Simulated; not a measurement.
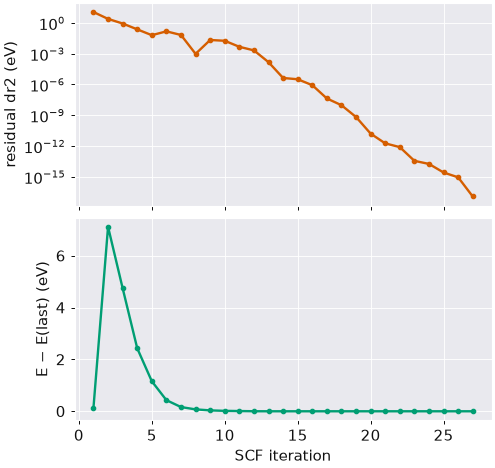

The plot shows the SCF iterations of a calculation: density residual dr2, Harris–Foulkes energy less its last value. dr2 is the charge part; the magnetisation has a residual of its own.

EuZn₂P₂ (5 atoms in the cell), run with an electronic-structure code.

```
crystal:
  lattice:
    - [4.0193673519, -2.8e-09, 0.0]
    - [-2.0096836735, 3.4808742353, 0.0]
    - [0.0, 0.0, 6.723289145]
  atoms:
    - { symbol: Eu, position: [0.0, 0.0, 0.0], spin: 7.4 }
    - { symbol: P, position: [0.6666666667, 0.3333333333, 0.7349606998] }
    - { symbol: P, position: [0.3333333333, 0.6666666667, 0.2650393002] }
    - { symbol: Zn, position: [0.6666666667, 0.3333333333, 0.3642026567] }
    - { symbol: Zn, position: [0.3333333333, 0.6666666667, 0.6357973433] }
basis:
  ecutwfc: 420
kpoints:
  mp_grid: { grid: [9, 9, 6] }
hamiltonian:
  xc: pbesol
scf:
  occupations: { method: gaussian, width: 0.05 }
  lower_state_search: "off"
  convergence: { dr2_threshold: 1.0e-16 }
  max_iter: 100
output:
  forces: true
  eigenvalues: true
  stress: true
magnetization:
  spin_polarized: true
```

Command:
```bash
dft run input.yaml --threads 8 --pin off --max-ram 14336MiB --backend cpu --events-out ev --progress --plain --runs-dir out
```

### How did this run end?

It converged, after 27 iterations. The residual falls unevenly and jumps up by a factor of two or more twice on the way down, most sharply at step 9 (by a factor of about 20). The program keeps the magnetisation out of the quasi-Newton mixer until iteration 9 and then restarts the mixer with it.

### What is the residual at the start and at the end?

It starts near 10 and ends near 10⁻¹⁷ eV.

### Is anything amiss with this input?

The input holds an odd setting (a threshold meant to be out of reach), but it does no harm here.

Time and hardware: the run behind this (5 atoms in its input) took 9.4 s of wall time on 8 threads of Arm Neoverse V1, with a peak memory of 0.7 GiB. The host was shared, so the time is rough. The program was a development build.
